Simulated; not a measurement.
# How AgBr expands on heating

AgBr in the cubic space group Fm3̄m, with a = 5.584 Å. Computed with LDA phonons from the program in the quasi-harmonic approximation.

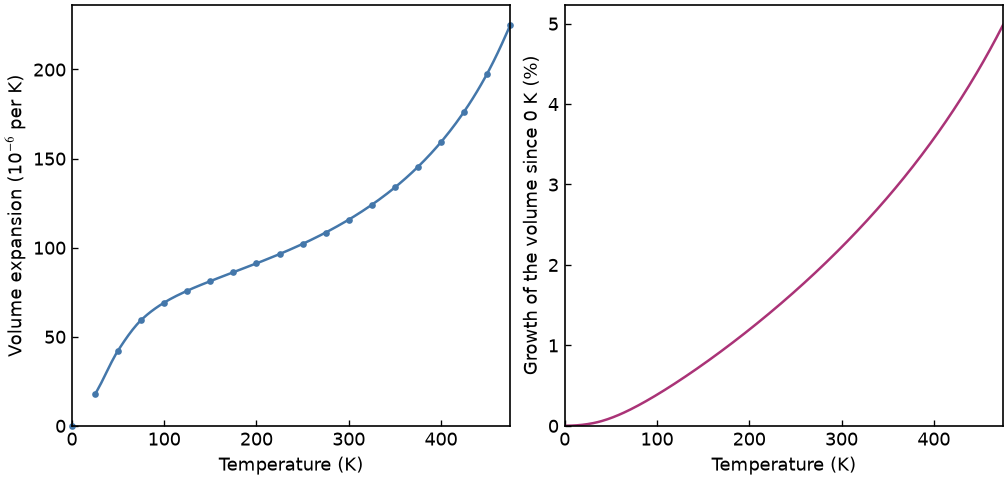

At 300 K the volume grows by 115.7 × 10⁻⁶ per kelvin, which is 38.6 × 10⁻⁶ for a length. From 0 to 475 K the volume grows by 4.98 % in all. These are quasi-harmonic values: phonons at several volumes, no other anharmonic effects.

Cost of the run (DFPT phonons, LDA, AgBr, 2 atoms, k-mesh 12×12×12, cutoff 420 eV, q-mesh 4×4×4): 5.2 min of wall time on 4 threads of Arm Neoverse V1, shared host.
